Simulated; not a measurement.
## Geometry relaxation of WSi2

System: WSi2 (3 atoms in the cell).
Method: DFT r2SCAN + D3(BJ) with three-body term, scalar-relativistic, plane waves, PAW, no spin polarisation.

The structure derives from an entry of the Crystallography Open Database. Figures and captions count atoms from 1; the log counts them from 0 in places.

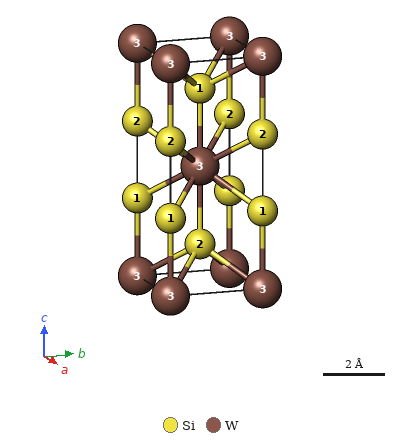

*The starting structure (ball-and-stick view of the cell 2 times as large as that of the calculation, set on its symmetry axes, seen slightly off an axis; atoms are numbered from 1 in the order of the input). An atom can appear more than once, as a periodic image.*

**Summary**

| quantity | value |
| --- | --- |
| outcome | converged |
| space group (tolerance 0.01 Å) | I4/mmm (139) |
| electrons treated | 22 |
| free energy | −11677.0207 eV |
| dispersion energy | −0.6565 eV |
| Fermi energy | 16.545 eV |
| gap on the k-point mesh | none (metallic) |
| pressure | −4.25 GPa |
| final volume | 40.65 Å³ |
| largest force (length of the vector) at the end | 0.014 eV/Å |
| final cell | a = 4.527 Å, b = 4.527 Å, c = 4.527 Å, α = 138.28°, β = 138.28°, γ = 60.48° |
| hardware | 4 threads of Arm Neoverse V1, 24 GiB of memory available, shared host |
| wall time | 12 s (CPU time 47 s) |
| peak memory | 0.62 GiB |

**Notes**

Spin–orbit coupling is left out, which matters for W.

**Input**
```yaml
crystal:
  lattice:
    - [-1.6097471996, 1.6097471996, 3.9216820591]
    - [1.6097471996, -1.6097471996, 3.9216820591]
    - [1.6097471996, 1.6097471996, -3.9216820591]
  atoms:
    - { symbol: Si, position: [0.3346434119, 0.3346434119, 0.0] }
    - { symbol: Si, position: [0.6653565881, 0.6653565881, 0.0] }
    - { symbol: W, position: [0.0, 0.0, 0.0] }
basis:
  ecutwfc: 500
  ecutrho_ratio: 4
kpoints:
  mp_grid: { grid: [10, 10, 10] }
hamiltonian:
  xc: r2scan
  dispersion: d3bjatm
scf:
  occupations: { method: gaussian, width: 0.05 }
output:
  forces: true
  stress: true
  eigenvalues: true
relax:
  f_tol: 0.02
  max_steps: 40
  cell: { stress_tol: 0.2, fix: [volume] }
```

Command:
```bash
dft run input.yaml --threads 4 --pin off --max-ram 8192MiB --backend cpu --events-out ev --progress --plain --runs-dir out
```

**What the program printed**
```
Engine: dft, aarch64-unknown-linux-gnu
Pseudopotentials: kind: paw
Pseudopotential: Si, paw, valence charge 4, recommended cutoff 500 eV (meta_gga), Si.paw
Pseudopotential: W, paw, valence charge 14, recommended cutoff 500 eV (meta_gga), W.paw
Functional definition: r2SCAN
  parameter k0 = 0.174
  parameter k1 = 0.065
  parameter a1 = 4.9479
  exchange = r2scan_x(k0 = k0, k1 = k1, a1 = a1)
  correlation = r2scan_c
Crystal: 3 atoms, lattice volume = 40.649 Å³
Basis set: ecut = 500 eV, 1039 PW (Γ), exchange–correlation on 144×144×144 points (64 copies of the dense FFT grid, shifted against one another)
Bands: 15, of which v1, the nominal top of the filled ones, is band 11 counted from 1 (10 counted from 0)
Symmetry: 16 space group operations
Space group: I4/mmm (ITA 139), of the structure as read, at distance tolerance 3.4e-5 Å
k-points: 102 of 1000
Non-local potential: Si, projectors of the file, l = 0: 2, l = 1: 2, l = 2: 2
Non-local potential: W, projectors of the file, l = 0: 3, l = 1: 2, l = 2: 2, l = 3: 1
PAW form: soft (Blöchl's): semilocal exchange-correlation on the pseudo side does not see the compensation charge
PAW frozen core: Si, regenerated for the run's functional (the file was generated under x = pbe(κ = 0.804, μ = 0.2195149727645171), c = pbe(β = 0.06672455060314922))
PAW frozen core: W, regenerated for the run's functional (the file was generated under x = pbe(κ = 0.804, μ = 0.2195149727645171), c = pbe(β = 0.06672455060314922))
PAW one-centre angular grid: Si, 302 points (default); XC on 160 Gauss nodes
PAW one-centre angular grid: W, 590 points (default); XC on 160 Gauss nodes
Initial density: superposition of atomic densities (neutral atoms: chi_scale 0, normalization atom), corrected by the library's trained network
Initial wavefunctions: pseudopotential atomic-orbital guess
Functional: x = r2scan, c = r2scan; τ floored in thin density (d = 2e-4 eV/Å³)
SCF iter   1: F=—  HF=-11676.968306 eV  |F-HF|=—  |Δ(HF+E_count)|=         —  Δρ=9.73e-3  dr2=5.98e-2  dr2_τ=8.37e-2  ethr=1.77e-3  ⟨swp⟩=5.9  Hψ=9146  notcnv=0
preconditioner: auto → none  [insulator: Δε(μ)=0.156 eV  Ē_g=8.576 eV  σ=0.050 eV  W_gap=0.68  n_scr=10 (ndim 8)  ℏωp=21.8 eV  f_vac=0.000  D(μ)=0.30/eV (n_scr^D=0)  ε∞_Penn≈7.5]
SCF iter   2: F=—  HF=-11677.028507 eV  |F-HF|=—  |Δ(HF+E_count)|=   6.02e-2  Δρ=7.54e-3  dr2=4.66e-2  dr2_τ=5.85e-3  ethr=2.72e-4  ⟨swp⟩=2.6  Hψ=3534  notcnv=0  defer=5
SCF iter   3: F=—  HF=-11677.018693 eV  |F-HF|=—  |Δ(HF+E_count)|=   9.81e-3  Δρ=3.00e-3  dr2=1.89e-3  dr2_τ=1.22e-4  ethr=2.12e-4  ⟨swp⟩=2.2  Hψ=2453  notcnv=0  defer=5
SCF iter   4: F=—  HF=-11677.019611 eV  |F-HF|=—  |Δ(HF+E_count)|=   9.18e-4  Δρ=4.38e-4  dr2=9.85e-5  dr2_τ=2.43e-5  ethr=8.60e-6  ⟨swp⟩=2.6  Hψ=2777  notcnv=0  defer=5
SCF iter   5: F=—  HF=-11677.019588 eV  |F-HF|=—  |Δ(HF+E_count)|=   2.29e-5  Δρ=1.18e-4  dr2=5.00e-6  dr2_τ=7.08e-7  ethr=4.48e-7  ⟨swp⟩=2.3  Hψ=2251  notcnv=0  defer=5
SCF iter   6: F=—  HF=-11677.019587 eV  |F-HF|=—  |Δ(HF+E_count)|=   5.69e-7  Δρ=4.29e-5  dr2=5.92e-7  dr2_τ=5.00e-8  ethr=2.27e-8  ⟨swp⟩=2.6  Hψ=2556  notcnv=0  defer=5
SCF iter   7: F=-11677.019588 eV  HF=-11677.019588 eV  |F-HF|=1.42e-8  |Δ(HF+E_count)|=   3.79e-7  Δρ=8.08e-6  dr2=1.63e-8  dr2_τ=9.50e-10  ethr=4.55e-10  ⟨swp⟩=6.1  Hψ=7481  notcnv=0
SCF 1 converged in 7 iterations: F = -11677.019588 eV  dr2 = 1.63e-8
  greatest PAW one-centre occupation: 0.999 electrons in one spin orbital (limit 2), on the W atom at site 2 (counted from 0), in its partial waves of l = 0
relax step   1: F+E_penalty+E_count = -11677.01958764 eV  Δ(F+E_penalty+E_count) = +0.000e0 eV  max|allowed force component| = 1.068e-1 eV/Å  Δτ_max = 0.0000 Å  P = -4.442 GPa  Ω = 40.649 Å³  fix = [volume]  reactions: volume -4.442 GPa  (7 SCF iters, dr2 threshold 1.00e-7 eV, accepted)
Initial density: handed on by an earlier stage of this run
Initial wavefunctions: those handed on with the density
iter 1 solved again at ethr=7.85e-7 eV; its pass at ethr=3.10e-3 eV (dr2=1.73e-4 eV) is discarded
SCF iter   1: F=—  HF=-11677.020232 eV  |F-HF|=—  |Δ(HF+E_count)|=         —  Δρ=8.69e-4  dr2=2.41e-4  dr2_τ=6.12e-4  ethr=7.85e-7  ⟨swp⟩=2.4  Hψ=9612  notcnv=0
preconditioner: auto → none  [insulator: Δε(μ)=0.200 eV  Ē_g=8.609 eV  σ=0.050 eV  W_gap=0.65  n_scr=10 (ndim 8)  ℏωp=21.8 eV  f_vac=0.000  D(μ)=0.30/eV (n_scr^D=0)  ε∞_Penn≈7.4]
SCF iter   2: F=—  HF=-11677.020455 eV  |F-HF|=—  |Δ(HF+E_count)|=   2.23e-4  Δρ=2.63e-4  dr2=1.83e-5  dr2_τ=2.21e-6  ethr=7.85e-7  ⟨swp⟩=2.0  Hψ=2525  notcnv=0
SCF iter   3: F=—  HF=-11677.020455 eV  |F-HF|=—  |Δ(HF+E_count)|=   1.63e-7  Δρ=7.26e-5  dr2=1.16e-6  dr2_τ=1.04e-7  ethr=8.30e-8  ⟨swp⟩=2.1  Hψ=2156  notcnv=0
SCF iter   4: F=-11677.020455 eV  HF=-11677.020455 eV  |F-HF|=1.41e-8  |Δ(HF+E_count)|=   2.29e-7  Δρ=1.34e-5  dr2=4.18e-8  dr2_τ=1.79e-9  ethr=1.36e-9  ⟨swp⟩=6.1  Hψ=7202  notcnv=0
SCF 2 converged in 4 iterations: F = -11677.020455 eV  dr2 = 4.18e-8
relax step   2: F+E_penalty+E_count = -11677.02045515 eV  Δ(F+E_penalty+E_count) = -8.675e-4 eV  max|allowed force component| = 3.689e-3 eV/Å  Δτ_max = 0.0044 Å  P = -4.186 GPa  Ω = 40.649 Å³  energy of the carried Pulay correction = +3.200e-18 eV  fix = [volume]  reactions: volume -4.186 GPa  (4 SCF iters, dr2 threshold 3.00e-7 eV, accepted)
iter 1 solved again at ethr=1.30e-7 eV; its pass at ethr=3.10e-3 eV (dr2=2.86e-5 eV) is discarded
SCF iter   1: F=—  HF=-11677.020656 eV  |F-HF|=—  |Δ(HF+E_count)|=         —  Δρ=3.00e-4  dr2=3.90e-5  dr2_τ=7.83e-5  ethr=1.30e-7  ⟨swp⟩=2.5  Hψ=9289  notcnv=0
preconditioner: auto → none  [insulator: Δε(μ)=0.189 eV  Ē_g=8.608 eV  σ=0.050 eV  W_gap=0.66  n_scr=10 (ndim 8)  ℏωp=21.8 eV  f_vac=0.000  D(μ)=0.30/eV (n_scr^D=0)  ε∞_Penn≈7.4]
SCF iter   2: F=—  HF=-11677.020682 eV  |F-HF|=—  |Δ(HF+E_count)|=   2.67e-5  Δρ=8.65e-5  dr2=3.90e-6  dr2_τ=4.78e-7  ethr=1.30e-7  ⟨swp⟩=2.0  Hψ=2554  notcnv=0
SCF iter   3: F=—  HF=-11677.020682 eV  |F-HF|=—  |Δ(HF+E_count)|=   1.91e-7  Δρ=5.30e-5  dr2=2.06e-6  dr2_τ=2.75e-7  ethr=1.77e-8  ⟨swp⟩=2.0  Hψ=2224  notcnv=0
SCF iter   4: F=-11677.020682 eV  HF=-11677.020682 eV  |F-HF|=1.97e-8  |Δ(HF+E_count)|=   4.31e-7  Δρ=1.53e-5  dr2=8.89e-8  dr2_τ=1.18e-8  ethr=1.36e-9  ⟨swp⟩=3.5  Hψ=6088  notcnv=0
SCF 3 converged in 4 iterations: F = -11677.020682 eV  dr2 = 8.89e-8
relax step   3: F+E_penalty+E_count = -11677.02068156 eV  Δ(F+E_penalty+E_count) = -2.264e-4 eV  max|allowed force component| = 1.373e-2 eV/Å  Δτ_max = 0.0003 Å  P = -4.249 GPa  Ω = 40.649 Å³  energy of the carried Pulay correction = +3.200e-18 eV  fix = [volume]  reactions: volume -4.249 GPa  (4 SCF iters, dr2 threshold 3.00e-7 eV, accepted)
Initial wavefunctions: pseudopotential atomic-orbital guess (no wavefunctions were taken with the density)
iter 1 solved again at ethr=2.24e-8 eV; its pass at ethr=3.10e-3 eV (dr2=4.92e-6 eV) is discarded
SCF iter   1: F=—  HF=-11677.020684 eV  |F-HF|=—  |Δ(HF+E_count)|=         —  Δρ=1.68e-5  dr2=9.25e-8  dr2_τ=3.66e-8  ethr=2.24e-8  ⟨swp⟩=3.2  Hψ=13716  notcnv=0
SCF iter   2: F=—  HF=-11677.020684 eV  |F-HF|=—  |Δ(HF+E_count)|=   3.44e-7  Δρ=9.03e-6  dr2=3.28e-8  dr2_τ=3.89e-9  ethr=4.21e-10  ⟨swp⟩=2.0  Hψ=2193  notcnv=0
SCF iter   3: F=—  HF=-11677.020684 eV  |F-HF|=—  |Δ(HF+E_count)|=   1.92e-9  Δρ=5.16e-6  dr2=1.43e-8  dr2_τ=1.91e-9  ethr=1.49e-10  ⟨swp⟩=2.0  Hψ=2253  notcnv=0
SCF iter   4: F=-11677.020684 eV  HF=-11677.020684 eV  |F-HF|=1.69e-10  |Δ(HF+E_count)|=  3.86e-10  Δρ=8.40e-7  dr2=1.22e-10  dr2_τ=1.07e-11  ethr=2.18e-12  ⟨swp⟩=4.0  Hψ=6768  notcnv=0
SCF 4 converged in 4 iterations: F = -11677.020684 eV  dr2 = 1.22e-10
relax step   4: F+E_penalty+E_count = -11677.02068399 eV  Δ(F+E_penalty+E_count) = -2.426e-6 eV  max|allowed force component| = 1.376e-2 eV/Å  Δτ_max = 0.0000 Å  P = -4.249 GPa  Ω = 40.649 Å³  fix = [volume]  reactions: volume -4.249 GPa  stress off target by 6.49e-2 GPa on what of the cell is left free  SCF on the basis re-selected at this cell (its energy is not comparable with the rows above)  (4 SCF iters)
```

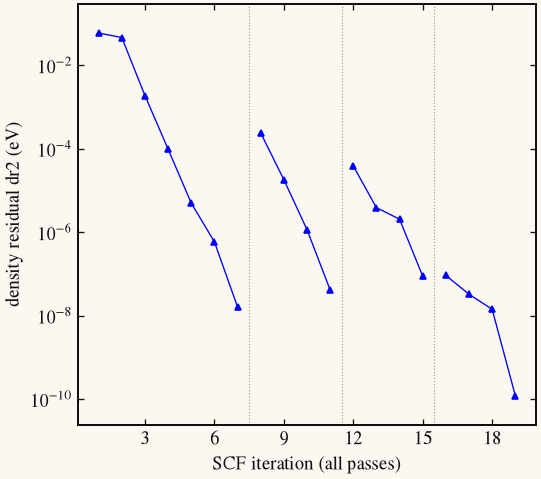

*Convergence of the self-consistent field: density residual dr2 against the SCF iteration. The dotted lines part the SCF passes of the relaxation: geometry steps, rejected trials and re-solves on a re-selected basis.*

The passes take 7, 4, 4 and 4 iterations.

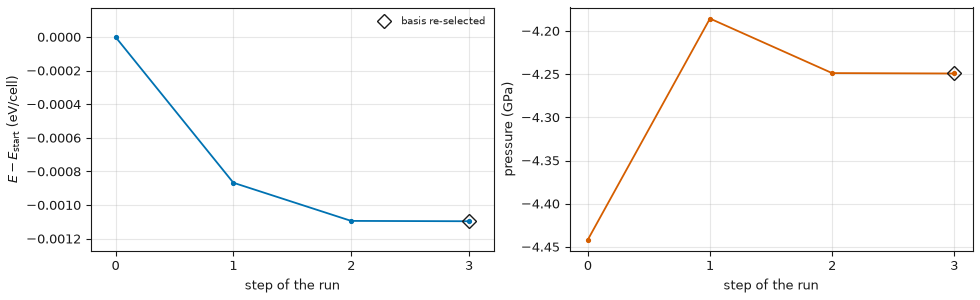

*Progress of the relaxation, step by step (the first geometry is step 0 here and step 1 in the log).*

Over 2 geometry steps the energy falls by 1.1 meV per cell of the calculation. Largest force component: 0.11 eV/Å at the start, 0.014 eV/Å at the end. Pressure: −4.44 GPa at the start and −4.25 GPa at the end. The largest moves relative to the cell, 0.004 Å, are those of Si1 and Si2. W stays in place. Among the contacts that change: Si1–Si2 2.594 → 2.579 Å. The space group stays I4/mmm (No. 139). A last SCF at the same geometry on a re-selected plane-wave basis shifts the energy by next to nothing (0.0 meV per cell of the calculation). (Atoms are counted from 1 in the order of the input.)

```
basis re-selected at this cell: Δ(F+E_penalty+E_count) = -2.426e-6 eV, ΔP = -0.000 GPa vs the last step (what re-selecting the basis moved, of the pressure what is left beyond the Pulay correction that the steps carried, after the strain that the cell walked since its last selection, with what the two solves' SCF thresholds leave and, on support functions, any second-order correction that the steps lacked; it is no measure of the basis error at this ecutwfc). This SCF's stress stands 6.49e-2 GPa from its target on what of the cell is left free (relax.cell.stress_tol is 2.00e-1 GPa) and its largest allowed force component is 1.38e-2 eV/Å (relax.f_tol is 2.00e-2 eV/Å): within both
SCF converged after 4 iterations
Free energy (F): -11677.020684 eV
Harris-Foulkes:  -11677.020684 eV  (|F-HF|=1.69e-10)
Internal energy: -11677.020311 eV  (E = F + TS)
E sigma→0 (E₀):  -11677.020498 eV
Entropy (-TS):   -0.000373 eV (-0.124 meV/atom)
Fermi energy:    16.545396 eV
--- Per-component energies (eV) ---
  E_band       = -98.409452
  E_kinetic    = 541.773562
  E_local      = -950.389301  (includes V_loc(G=0)·N_el)
  E_nonlocal   = 49.122743
  E_hartree    = 374.304632
  E_xc         = -356.409106
  E_vxc        = -366.595328  (∫ρ·V_xc dr)
  E_paw        = -9632.493633  (= ΣΔE_a)
  E_vpaw       = -138.945299  (= ΣTr[D̂ρ^β])
  E_aug_tail   = -0.000044  (compensation charges beyond the density's cutoff)
  E_vtau       = 18.014960  (kinetic-family band-sum trace: ∫τ·v_τ [+ j·A + Jᵃ·Aᵃ] dr)
  E_ewald      = -1701.531826
  E_disp       = -0.656524  (pairwise vdW)
  E_core_change = -0.740815  (= ΣΔE_core)
  E_smearing   = -0.000373  (= −TS)
  E_closure    = 0.000000  (closes the sum)
  Σ components = -11677.020684   (vs F -11677.020684, Δ=0.00e0)
--- Forces (eV/Å), atoms counted from 1 ---
  atom   1  Si     0.00000000    -0.00000000     0.01376384
  atom   2  Si     0.00000000    -0.00000000    -0.01376384
  atom   3  W      0.00000000     0.00000000     0.00000000
  max |Σ_I F_I| component: 5.55e-17 eV/Å
--- Stress (GPa, compression-positive) ---
       -4.281727       0.000000      -0.000000
        0.000000      -4.281727       0.000000
        0.000000       0.000000      -4.184317
  P = ⅓ Tr σ = -4.2493 GPa (-42.493 kbar)
--- Band table (eV; the first three rows and the last of 102) ---
  k-point 0: bands = ["-59.0713", "-22.7417", "-22.7129", "-22.7129", "1.8125", "9.4187", "12.7968", "13.2531", "13.5798", "13.5798", "17.1769", "19.5821", "19.7471", "19.7471", "19.8077"]
  k-point 1: bands = ["-59.0697", "-22.7375", "-22.7342", "-22.7315", "2.1509", "9.7138", "11.9541", "12.8102", "13.3046", "14.4199", "15.7364", "19.2409", "20.0101", "20.0723", "20.6307"]
  k-point 2: bands = ["-59.0656", "-22.7871", "-22.7799", "-22.7267", "3.1167", "10.3376", "11.1774", "11.4328", "13.5048", "13.7062", "14.7219", "19.5439", "20.4885", "20.6383", "20.7613"]
  k-point 101: bands = ["-59.0711", "-22.7617", "-22.7144", "-22.7144", "4.2450", "4.9913", "12.6914", "13.9684", "15.6449", "15.6449", "16.0773", "16.0773", "17.3656", "21.5276", "22.0639"]
--- Relaxed structure (3 steps of the walk, 3 accepted, 1 SCFs on fresh bases) ---
  F+E_penalty+E_count = -11677.02068399 eV   max|allowed force component| = 1.376e-2 eV/Å   (the final SCF, on the basis selected at the relaxed cell)
  cell:  # Å, volume = 40.6488 Å³
    - [-1.611981977381624, 1.611981977381624, 3.9108159166856886]
    - [1.611981977381624, -1.611981977381624, 3.9108159166856886]
    - [1.611981977381624, 1.611981977381624, -3.9108159166856886]
  atoms:
    - { symbol: Si, position: [0.33516677360311303, 0.33516677360311303, -3.180940055267337e-36] }
    - { symbol: Si, position: [0.664833226396887, 0.664833226396887, -1.0190288478800771e-35] }
    - { symbol: W, position: [-3.225408167985725e-20, -3.225408167985724e-20, 1.550046290476828e-35] }
```

**Trajectory as extended XYZ (Å, eV, eV/Å), 4 frames, from step=1 to step=4**
```
3
Lattice="-1.6097 1.6097 3.9217 1.6097 -1.6097 3.9217 1.6097 1.6097 -3.9217" Properties=species:S:1:pos:R:3:forces:R:3 step=1 energy=-11677.01959 pressure_GPa=-4.44
Si    0.0000    0.0000    2.6247    0.0000   0.0000   0.1068
Si    0.0000    0.0000    5.2186    0.0000   0.0000  -0.1068
W     0.0000    0.0000    0.0000    0.0000   0.0000   0.0000
3
Lattice="-1.6132 1.6132 3.9049 1.6132 -1.6132 3.9049 1.6132 1.6132 -3.9049" Properties=species:S:1:pos:R:3:forces:R:3 step=2 energy=-11677.02045 pressure_GPa=-4.19
Si    0.0000    0.0000    2.6179    0.0000   0.0000   0.0037
Si    0.0000    0.0000    5.1919    0.0000   0.0000  -0.0037
W     0.0000    0.0000    0.0000    0.0000   0.0000   0.0000
3
Lattice="-1.6120 1.6120 3.9108 1.6120 -1.6120 3.9108 1.6120 1.6120 -3.9108" Properties=species:S:1:pos:R:3:forces:R:3 step=3 energy=-11677.02068 pressure_GPa=-4.25
Si    0.0000    0.0000    2.6216    0.0000   0.0000   0.0137
Si    0.0000    0.0000    5.2001    0.0000   0.0000  -0.0137
W     0.0000    0.0000    0.0000    0.0000   0.0000   0.0000
3
Lattice="-1.6120 1.6120 3.9108 1.6120 -1.6120 3.9108 1.6120 1.6120 -3.9108" Properties=species:S:1:pos:R:3:forces:R:3 step=4 energy=-11677.02068 pressure_GPa=-4.25
Si    0.0000    0.0000    2.6216    0.0000   0.0000   0.0138
Si    0.0000    0.0000    5.2001    0.0000   0.0000  -0.0138
W     0.0000    0.0000    0.0000    0.0000   0.0000   0.0000
```

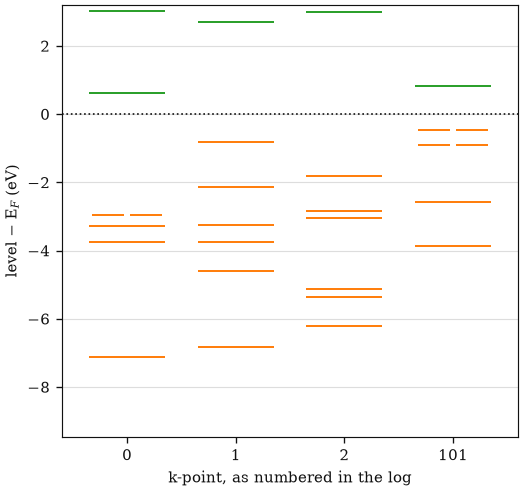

*Kohn–Sham levels near the Fermi level (dotted) at the few k-points that the log prints; levels within 0.02 eV of each other stand side by side.*

The system is metallic on the full mesh.
